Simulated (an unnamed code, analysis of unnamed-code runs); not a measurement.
# The vacancy V_F in ScOF (P2_1/c) at charge +1

How does the lattice of ScOF (P2_1/c) respond to V_F at charge +1, and which states lie at the filling edge? The model is a cell of 48 host atoms with 1 F taken out.

Main program and level: unnamed code; plane-wave PAW DFT, r2SCAN; relaxation and single points of a defect supercell at fixed charge in a uniform background.

## (1) Set-up

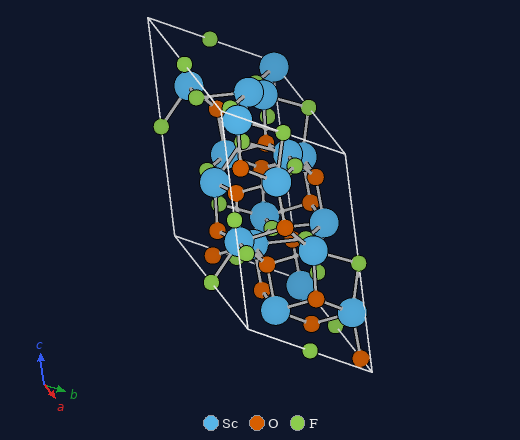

The cell as given, slightly off an axis (scandium blue, oxygen orange, fluorine green). Bonds to atoms that aren't drawn are left out. Some periodic images of atoms are drawn too.

The cell holds 47 atoms: 16 Sc, 16 O and 15 F. Cell: a = 9.479 Å, b = 8.448 Å, c = 9.479 Å, α = 109.8°, β = 114.3°, γ = 108.8°. It derives from ScOF (space group P2_1/c). Nearest the centre at fractional (0.493, 0.801, 0.635): Sc11 at 2.13 Å, Sc14 at 2.19 Å, Sc1 at 2.27 Å, O21 at 2.56 Å, F43 at 2.58 Å, F45 at 2.74 Å, F46 at 2.74 Å, F37 at 2.77 Å. The cell carries charge +1.

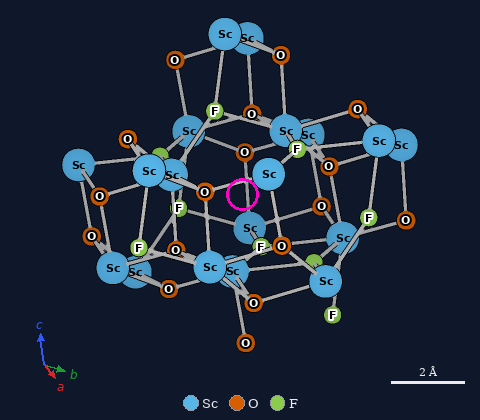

The atoms within 5 Å of the centre. A ring marks the centre wherever it is empty.

Screening for the image-charge correction: ε∞ = principal values (3.32, 3.97, 4.06), ε0 = principal values (9.11, 14.46, 15.47), from a response run on this crystal (DFPT, PBEsol) at that run's own cell.

The cell's shortest repeat is 8.4 Å.

## (2) Relaxation, r2SCAN

Each atom starts 0.08 Å or so off its site in a random direction. Forces are taken at the zone centre alone. The cell holds 1 electron fewer than the neutral one, with a uniform background that keeps it neutral on the whole.

Input file qp1.relax_smeared/input.yaml:

```yaml
crystal:
  lattice:
    - [-6.06406845, 5.14493176, 5.15802667]
    - [4.2741827, -5.14493176, 5.16083911]
    - [6.06406845, 5.14493176, -5.15802667]
  atoms:
    - { symbol: Sc, position: [0.38010916, 0.48977511, 0.58218967] }
    - { symbol: Sc, position: [0.38010916, 0.98977511, 0.08218967] }
    - { symbol: Sc, position: [0.88010916, 0.48977511, 0.08218967] }
    - { symbol: Sc, position: [0.88010916, 0.98977511, 0.58218967] }
    - { symbol: Sc, position: [0.09241456, 0.26022489, 0.14033405] }
    - { symbol: Sc, position: [0.09241456, 0.76022489, 0.64033405] }
    - { symbol: Sc, position: [0.59241456, 0.26022489, 0.64033405] }
    - { symbol: Sc, position: [0.59241456, 0.76022489, 0.14033405] }
    - { symbol: Sc, position: [0.11989084, 0.01022489, 0.41781033] }
    - { symbol: Sc, position: [0.11989084, 0.51022489, 0.91781033] }
    - { symbol: Sc, position: [0.61989084, 0.01022489, 0.91781033] }
    - { symbol: Sc, position: [0.61989084, 0.51022489, 0.41781033] }
    - { symbol: Sc, position: [0.40758544, 0.23977511, 0.85966595] }
    - { symbol: Sc, position: [0.40758544, 0.73977511, 0.35966595] }
    - { symbol: Sc, position: [0.90758544, 0.23977511, 0.35966595] }
    - { symbol: Sc, position: [0.90758544, 0.73977511, 0.85966595] }
    - { symbol: O, position: [0.37926122, 0.27820185, 0.64515128] }
    - { symbol: O, position: [0.37926122, 0.77820185, 0.14515128] }
    - { symbol: O, position: [0.87926122, 0.27820185, 0.14515128] }
    - { symbol: O, position: [0.87926122, 0.77820185, 0.64515128] }
    - { symbol: O, position: [0.36694944, 0.47179815, 0.35105937] }
    - { symbol: O, position: [0.36694944, 0.97179815, 0.85105937] }
    - { symbol: O, position: [0.86694944, 0.47179815, 0.85105937] }
    - { symbol: O, position: [0.86694944, 0.97179815, 0.35105937] }
    - { symbol: O, position: [0.12073878, 0.22179815, 0.35484872] }
    - { symbol: O, position: [0.12073878, 0.72179815, 0.85484872] }
    - { symbol: O, position: [0.62073878, 0.22179815, 0.85484872] }
    - { symbol: O, position: [0.62073878, 0.72179815, 0.35484872] }
    - { symbol: O, position: [0.13305056, 0.02820185, 0.64894063] }
    - { symbol: O, position: [0.13305056, 0.52820185, 0.14894063] }
    - { symbol: O, position: [0.63305056, 0.02820185, 0.14894063] }
    - { symbol: O, position: [0.63305056, 0.52820185, 0.64894063] }
    - { symbol: F, position: [0.49334763, 0.30089879, 0.13486309] }
    - { symbol: F, position: [0.49334763, 0.80089879, 0.63486309] }
    - { symbol: F, position: [0.99334763, 0.30089879, 0.63486309] }
    - { symbol: F, position: [0.99334763, 0.80089879, 0.13486309] }
    - { symbol: F, position: [0.3339643, 0.44910121, 0.94244884] }
    - { symbol: F, position: [0.3339643, 0.94910121, 0.44244884] }
    - { symbol: F, position: [0.8339643, 0.44910121, 0.44244884] }
    - { symbol: F, position: [0.8339643, 0.94910121, 0.94244884] }
    - { symbol: F, position: [0.00665237, 0.19910121, 0.86513691] }
    - { symbol: F, position: [0.00665237, 0.69910121, 0.36513691] }
    - { symbol: F, position: [0.50665237, 0.19910121, 0.36513691] }
    - { symbol: F, position: [0.50665237, 0.69910121, 0.86513691] }
    - { symbol: F, position: [0.1660357, 0.05089879, 0.05755116] }
    - { symbol: F, position: [0.1660357, 0.55089879, 0.55755116] }
    - { symbol: F, position: [0.6660357, 0.05089879, 0.55755116] }
    - { symbol: F, position: [0.6660357, 0.55089879, 0.05755116] }
  supercell: [1, 1, 1]
  defects: [{ vacancy: 33 }]
total_charge: 1
basis:
  ecutwfc: 500
  xc_grid: 2
hamiltonian:
  xc: r2scan
kpoints:
  mp_grid: { grid: [1, 1, 1] }
scf:
  occupations: { method: fermi_dirac, width: 0.01 }
  max_iter: 60
output:
  forces: true
  charged_corrections:
    epsilon: [[3.33, 0.0, -0.09], [0.0, 4.06, 0.0], [-0.09, 0.0, 3.96]]
    static_epsilon: [[9.23, 0.0, -0.78], [0.0, 15.47, 0.0], [-0.78, 0.0, 14.34]]
relax:
  f_tol: 0.01
  max_steps: 80
  random_displacement: { amplitude: 0.08, seed: 7 }
checkpoint:
  write: "../qp1.relax_smeared.run"
  compress: false
  write_wavefunctions: true
  write_every: 100000
```

Started as:

```console
$ dft run input.yaml --threads 4 --pin off --max-ram 7536MiB --backend cpu --events-out ev --progress --plain --runs-dir out
```

Numbers of over 12 decimals in the logs are rounded to 6 here.

Log:

```text
[... repeated set-up lines and file paths are left out, and long positions are rounded to six places ...]
Engine: dft, x86_64-unknown-linux-gnu
Pseudopotentials: kind: paw
Pseudopotential: Sc, paw, valence charge 11, recommended cutoff 500 eV (meta_gga), Sc.paw
Pseudopotential: O, paw, valence charge 6, recommended cutoff 500 eV (meta_gga), O.paw
Pseudopotential: F, paw, valence charge 7, recommended cutoff 500 eV (meta_gga), F.paw
Functional definition: r2SCAN
  parameter k0 = 0.174
  parameter k1 = 0.065
  parameter a1 = 4.9479
  exchange = r2scan_x(k0 = k0, k1 = k1, a1 = a1)
  correlation = r2scan_c
Crystal: 47 atoms, lattice volume = 548.882 Å³
Basis set: ecut = 500 eV, 13947 PW (Γ), exchange–correlation on 144×128×144 points (8 copies of the dense FFT grid, shifted against one another)
Bands: 235, of which v1, the nominal top of the filled ones, is band 188 counted from 1 (187 counted from 0)
Symmetry: 1 space group operations
k-points: 1
Non-local potential: Sc, projectors of the file, l = 0: 3, l = 1: 2, l = 2: 3, l = 3: 1
Non-local potential: O, projectors of the file, l = 0: 2, l = 1: 2, l = 2: 1
Non-local potential: F, projectors of the file, l = 0: 2, l = 1: 2, l = 2: 1
PAW form: soft (Blöchl's): semilocal exchange-correlation on the pseudo side does not see the compensation charge
PAW frozen core: Sc, regenerated for the run's functional (the file was generated under x = pbe(κ = 0.804, μ = 0.219515), c = pbe(β = 0.066725))
PAW frozen core: O, regenerated for the run's functional (the file was generated under x = pbe(κ = 0.804, μ = 0.219515), c = pbe(β = 0.066725))
PAW frozen core: F, regenerated for the run's functional (the file was generated under x = pbe(κ = 0.804, μ = 0.219515), c = pbe(β = 0.066725))
PAW one-centre angular grid: Sc, 590 points (default); XC on 160 Gauss nodes
PAW one-centre angular grid: O, 302 points (default); XC on 160 Gauss nodes
PAW one-centre angular grid: F, 302 points (default); XC on 160 Gauss nodes
Initial density: superposition of atomic densities (neutral atoms scaled as one to the charged cell's electrons: chi_scale 0, normalization atom), corrected by the library's trained network
Initial wavefunctions: pseudopotential atomic-orbital guess
Functional: x = r2scan, c = r2scan; τ floored in thin density (d = 2e-4 eV/Å³)
SCF iter   1: F=—  HF=-55604.977557 eV  |F-HF|=—  |Δ(HF+E_count)|=         —  Δρ=1.95e-2  dr2=2.48e0  dr2_τ=2.15e0  ethr=1.77e-3  ⟨swp⟩=5.0  Hψ=756  notcnv=0  defer=27
preconditioner: auto → Resta (q_TF=auto, 2.562 Å⁻¹)  ε∞=3.4  [insulator: Δε(μ)=3.686 eV  Ē_g=18.858 eV  σ=0.010 eV  W_gap=1.00  n_scr=154 (ndim 8)  ℏωp=29.4 eV  f_vac=0.070  D(μ)=0.00/eV (n_scr^D=0)  ε∞_Penn≈3.4]
SCF iter   2: F=—  HF=-55605.588884 eV  |F-HF|=—  |Δ(HF+E_count)|=   6.11e-1  Δρ=7.02e-3  dr2=2.11e-1  dr2_τ=6.48e-2  ethr=6.61e-4  ⟨swp⟩=3.0  Hψ=387  notcnv=0  defer=41
SCF iter   3: F=—  HF=-55605.602894 eV  |F-HF|=—  |Δ(HF+E_count)|=   1.40e-2  Δρ=3.37e-3  dr2=8.16e-2  dr2_τ=4.12e-3  ethr=5.61e-5  ⟨swp⟩=3.0  Hψ=300  notcnv=0  defer=41
SCF iter   4: F=—  HF=-55605.602929 eV  |F-HF|=—  |Δ(HF+E_count)|=   3.59e-5  Δρ=1.44e-3  dr2=1.18e-2  dr2_τ=1.37e-3  ethr=2.17e-5  ⟨swp⟩=4.0  Hψ=379  notcnv=0  defer=41
SCF iter   5: F=—  HF=-55605.601663 eV  |F-HF|=—  |Δ(HF+E_count)|=   1.27e-3  Δρ=5.31e-4  dr2=1.74e-3  dr2_τ=1.46e-4  ethr=3.13e-6  ⟨swp⟩=2.0  Hψ=306  notcnv=0  defer=41
SCF iter   6: F=—  HF=-55605.602575 eV  |F-HF|=—  |Δ(HF+E_count)|=   9.12e-4  Δρ=1.88e-4  dr2=1.95e-4  dr2_τ=2.22e-5  ethr=4.62e-7  ⟨swp⟩=2.0  Hψ=336  notcnv=0  defer=41
SCF iter   7: F=—  HF=-55605.602644 eV  |F-HF|=—  |Δ(HF+E_count)|=   6.89e-5  Δρ=1.08e-4  dr2=5.13e-5  dr2_τ=7.54e-6  ethr=5.19e-8  ⟨swp⟩=2.0  Hψ=367  notcnv=0  defer=41
SCF iter   8: F=-55605.602639 eV  HF=-55605.602638 eV  |F-HF|=1.13e-6  |Δ(HF+E_count)|=   5.93e-6  Δρ=2.31e-5  dr2=2.48e-6  dr2_τ=4.02e-7  ethr=6.65e-10  ⟨swp⟩=3.0  Hψ=737  notcnv=0
SCF 1 converged in 8 iterations: F = -55605.602639 eV  dr2 = 2.48e-6
  greatest PAW one-centre occupation: 0.999 electrons in one spin orbital (limit 2), on the Sc atom at site 15 (counted from 0), in its partial waves of l = 1
relax step   1: F+E_penalty+E_count = -55605.60263946 eV  Δ(F+E_penalty+E_count) = +0.000e0 eV  max|allowed force component| = 2.491e0 eV/Å  Δτ_max = 0.0000 Å  (8 SCF iters, dr2 threshold 2.50e-6 eV, accepted)
[... the SCF cycles and remarks between the steps are left out from here to the last step ...]
relax step   2: F+E_penalty+E_count = -55607.67735437 eV  Δ(F+E_penalty+E_count) = -2.075e0 eV  max|allowed force component| = 1.099e0 eV/Å  Δτ_max = 0.1949 Å  (7 SCF iters, dr2 threshold 1.00e-4 eV, accepted)
relax step   3: F+E_penalty+E_count = -55608.27886806 eV  Δ(F+E_penalty+E_count) = -6.015e-1 eV  max|allowed force component| = 1.551e-1 eV/Å  Δτ_max = 0.1705 Å  (7 SCF iters, dr2 threshold 7.55e-5 eV, accepted)
relax step   4: F+E_penalty+E_count = -55608.29811050 eV  Δ(F+E_penalty+E_count) = -1.924e-2 eV  max|allowed force component| = 6.405e-2 eV/Å  Δτ_max = 0.0395 Å  (7 SCF iters, dr2 threshold 1.50e-6 eV, accepted)
relax step   5: F+E_penalty+E_count = -55608.29927761 eV  Δ(F+E_penalty+E_count) = -1.167e-3 eV  max|allowed force component| = 1.218e-2 eV/Å  Δτ_max = 0.0073 Å  (6 SCF iters, dr2 threshold 2.56e-7 eV, accepted)
SCF iter   1: F=—  HF=-55608.298400 eV  |F-HF|=—  |Δ(HF+E_count)|=         —  Δρ=1.40e-4  dr2=4.76e-5  dr2_τ=1.29e-3  ethr=1.63e-7  ⟨swp⟩=4.0  Hψ=512  notcnv=0  defer=43
SCF iter   2: F=—  HF=-55608.299317 eV  |F-HF|=—  |Δ(HF+E_count)|=   9.17e-4  Δρ=5.52e-5  dr2=6.75e-6  dr2_τ=1.44e-6  ethr=1.27e-8  ⟨swp⟩=2.0  Hψ=444  notcnv=0  defer=43
SCF iter   3: F=—  HF=-55608.299317 eV  |F-HF|=—  |Δ(HF+E_count)|=   7.82e-8  Δρ=1.67e-5  dr2=6.58e-7  dr2_τ=1.39e-7  ethr=1.79e-9  ⟨swp⟩=2.0  Hψ=316  notcnv=0  defer=43
SCF iter   4: F=-55608.299317 eV  HF=-55608.299317 eV  |F-HF|=2.82e-8  |Δ(HF+E_count)|=   2.81e-7  Δρ=5.08e-6  dr2=9.93e-8  dr2_τ=1.74e-8  ethr=2.66e-11  ⟨swp⟩=5.0  Hψ=716  notcnv=0
SCF 6 converged in 4 iterations: F = -55608.299317 eV  dr2 = 9.93e-8
relax step   6: F+E_penalty+E_count = -55608.29931733 eV  Δ(F+E_penalty+E_count) = -3.972e-5 eV  max|allowed force component| = 8.601e-4 eV/Å  Δτ_max = 0.0025 Å  (4 SCF iters, accepted)
NSCF: frozen V_eff on 1 k-points
the band table was solved once a step of the walk had ended and its energy, with any forces and stress, was formed, with the checks that follow a solve (961 applications of the Hamiltonian). They found nothing against the state; [...]
iter 1 solved again at ethr=2.64e-11 eV; its pass at ethr=3.10e-3 eV (dr2=9.91e-8 eV) is discarded
SCF iter   1: F=—  HF=-55608.299317 eV  |F-HF|=—  |Δ(HF+E_count)|=         —  Δρ=5.08e-6  dr2=9.94e-8  dr2_τ=1.74e-8  ethr=2.64e-11  ⟨swp⟩=1.0  Hψ=655  notcnv=0
SCF iter   2: F=-55608.299317 eV  HF=-55608.299317 eV  |F-HF|=8.25e-9  |Δ(HF+E_count)|=   6.34e-9  Δρ=2.23e-6  dr2=1.97e-8  dr2_τ=4.03e-9  ethr=2.64e-11  ⟨swp⟩=4.0  Hψ=590  notcnv=0
SCF 7 converged in 2 iterations: F = -55608.299317 eV  dr2 = 1.97e-8
NSCF: frozen V_eff on 1 k-points
the band table was solved once a step of the walk had ended and its energy, with any forces and stress, was formed, with the checks that follow a solve (732 applications of the Hamiltonian). They found nothing against the state; [...]
SCF converged after 2 iterations
Free energy (F): -55608.299317 eV
Harris-Foulkes:  -55608.299317 eV  (|F-HF|=8.25e-9)
Internal energy: -55608.299317 eV  (E = F + TS)
E sigma→0 (E₀):  -55608.299317 eV
Fermi energy:    9.414152 eV
--- Per-component energies (eV) ---
  E_band       = -3262.463526
  E_kinetic    = 10174.454779
  E_local      = -26528.917799  (includes V_loc(G=0)·N_el)
  E_nonlocal   = 3074.767870
  E_hartree    = 9463.298258
  E_xc         = -4010.801223
  E_vxc        = -5762.620067  (∫ρ·V_xc dr)
  E_paw        = -21005.506951  (= ΣΔE_a)
  E_vpaw       = -3535.116206  (= ΣTr[D̂ρ^β])
  E_aug_tail   = 0.031638  (compensation charges beyond the density's cutoff)
  E_vtau       = 388.339289  (kinetic-family band-sum trace: ∫τ·v_τ [+ j·A + Jᵃ·Aᵃ] dr)
  E_ewald      = -26770.828091
  E_core_change = -4.797798  (= ΣΔE_core)
  E_smearing   = -0.000000  (= −TS)
  E_closure    = -0.000000  (closes the sum)
  E_deformation_potential = 17.443689  (in the stress; not in F)
  Σ components = -55608.299317   (vs F -55608.299317, Δ=0.00e0)
--- Forces (eV/Å), atoms counted from 1 ---
  atom   1  Sc     0.00001106     0.00011387     0.00054061
  atom   2  Sc     0.00041176     0.00048547    -0.00047073
  [... 8 atoms left out ...]
  atom  11  Sc     0.00000452     0.00014535     0.00027988
  [... 2 atoms left out ...]
  atom  14  Sc     0.00016708     0.00053614    -0.00033883
  [... 6 atoms left out ...]
  atom  21  O     -0.00012578    -0.00003105    -0.00007528
  [... 5 atoms left out ...]
  atom  27  O      0.00006471     0.00033530    -0.00028435
  [... 9 atoms left out ...]
  atom  37  F      0.00030926    -0.00000588     0.00084634
  [... 1 atom left out ...]
  atom  39  F      0.00037215     0.00012306    -0.00008893
  [... 3 atoms left out ...]
  atom  43  F     -0.00022958    -0.00034836    -0.00001900
  [... 1 atom left out ...]
  atom  45  F      0.00032264     0.00000502    -0.00008250
  atom  46  F      0.00008290     0.00053752     0.00014862
  [... 1 atom left out ...]
  max |Σ_I F_I| component: 1.31e-3 eV/Å
--- Charged-cell corrections in eV (Makov–Payne, q = +1.000 e, ε = [[9.230, 0.000, -0.780], [0.000, 15.470, 0.000], [-0.780, 0.000, 14.340]]) ---
  F (periodic)     = -55608.299317  (uncorrected; the corrections below are reported, never added to it)
  E_corr1          = +0.199710  (monopole, q²α_M/2ε̄L, of the cell on which ε is isotropic)
  F Makov-Payne    = -55608.099607  (F + E_corr1; no measured alignment; for a localised charge, not one spread in a band: unchecked)
  no potential alignment in this run, which stands beside a crystal: run the host's input off dft write-host-input, and read the two finished runs by dft place-levels (neither reads a slab, a wire or a sheet, whose cell leaves a vacuum)
--- Band table (eV) ---
  k-point 0: bands = ["-42.2766", "-42.1975", "-42.1693", "-42.1402", [... 227 left out ...] "13.7991", "13.8451", "13.8763", "13.9175"]
--- Relaxed structure (6 steps of the walk, 6 accepted, 0 SCFs on fresh bases) ---
  F+E_penalty+E_count = -55608.29931733 eV   max|allowed force component| = 8.601e-4 eV/Å
  atoms:
    - { symbol: Sc, position: [0.373223, 0.473225, 0.584383] }
    - { symbol: Sc, position: [0.375224, 0.991310, 0.079458] }
    [... 8 atoms left out ...]
    - { symbol: Sc, position: [0.630860, 0.026233, 0.938135] }
    [... 2 atoms left out ...]
    - { symbol: Sc, position: [0.402361, 0.740553, 0.341547] }
    [... 6 atoms left out ...]
    - { symbol: O, position: [0.373208, 0.503638, 0.377750] }
    [... 5 atoms left out ...]
    - { symbol: O, position: [0.622325, 0.220894, 0.858154] }
    [... 9 atoms left out ...]
    - { symbol: F, position: [0.333271, 0.936741, 0.449013] }
    [... 1 atom left out ...]
    - { symbol: F, position: [0.826295, 0.954190, 0.929743] }
    [... 3 atoms left out ...]
    - { symbol: F, position: [0.512191, 0.715694, 0.852729] }
    [... 1 atom left out ...]
    - { symbol: F, position: [0.171092, 0.553184, 0.562464] }
    - { symbol: F, position: [0.658653, 0.031733, 0.572090] }
    [... 1 atom left out ...]
```

Run time: 36 s. Hardware: 4 threads of Intel Xeon Platinum 8259CL at 2.50GHz (Skylake/Cascade Lake), shared host; peak memory 1.2 GiB.

Relaxation path:

```csv
step,energy less that of the first step (eV),largest force component (eV/Å)
1,0.0000,2.4912
2,-2.0747,1.0989
3,-2.6762,0.1551
4,-2.6955,0.0641
5,-2.6966,0.0122
6,-2.6967,0.0009
```

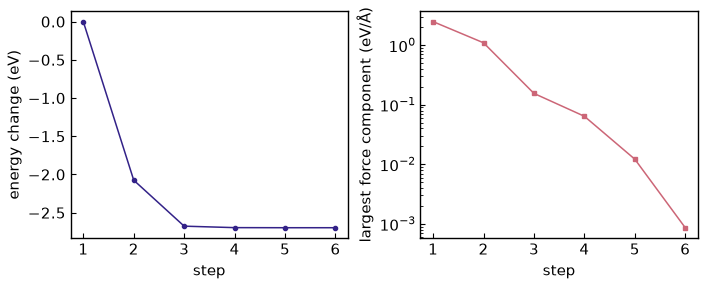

Energy and largest force along the relaxation.

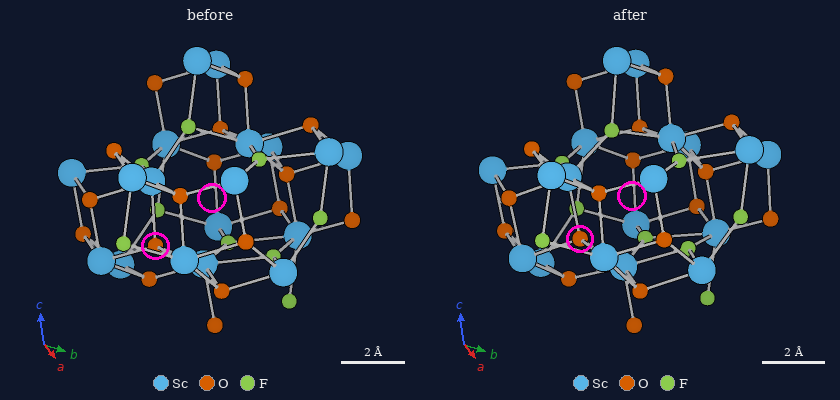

Before and after: the atoms that start within 5 Å of the centre. O21, which moves most, is ringed if it is among them. A ring with no atom in it marks the empty centre.

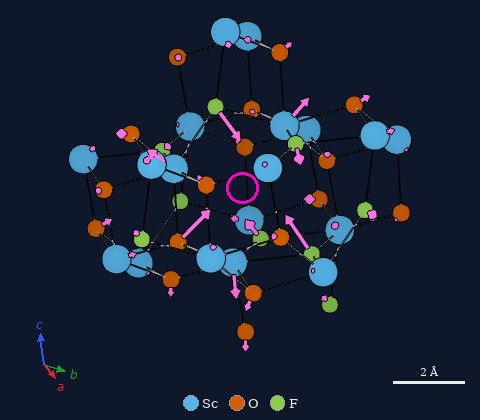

Displacements in the relaxation from the typed sites near the centre, exaggerated, the mean shift taken out; the longest in the cell stands for 0.26 Å. A ring marks the centre wherever it is empty.

The atoms that moved most (Å, from the sites as typed, ahead of the random displacement, the mean shift of all atoms taken out):

```csv
atom,dx,dy,dz,length
O21,0.255,0.018,0.065,0.263
F46,0.046,0.148,-0.206,0.258
F43,-0.043,-0.108,0.184,0.218
F36,-0.080,-0.101,0.103,0.165
Sc14,-0.080,-0.112,0.077,0.158
Sc11,0.120,0.091,0.040,0.156
Sc1,-0.021,0.073,-0.126,0.147
F37,-0.014,0.106,-0.095,0.143
```

The largest force component ends at 0.0009 eV/Å, within the tolerance of 0.01 eV/Å. The energy fell by 2.70 eV, counted from the randomly displaced start.

The atoms nearest to the centre after the run:

```csv
atom,distance (Å)
Sc11,2.280
O21,2.295
Sc14,2.349
F43,2.367
Sc1,2.411
F46,2.490
F37,2.649
F39,2.668
F45,2.715
```

[end of part 1 of 2]

[Logs are printed without paths, hosts, clocks, repeated set-up lines and the standing remarks that a program may print on its own settings, such as how far it seeks lower states.]

[Hosts, paths, dates, database ids (printed as entryN), source tags and the programs' standing remarks are cut or masked in the printed files.]

[A defect's name tells the site on which it was built; relaxed atoms can leave that site.]

[For some hosts the program warned that the k-mesh of the response run may be too coarse for force constants and the static dielectric constant; such warnings are not shown here.]
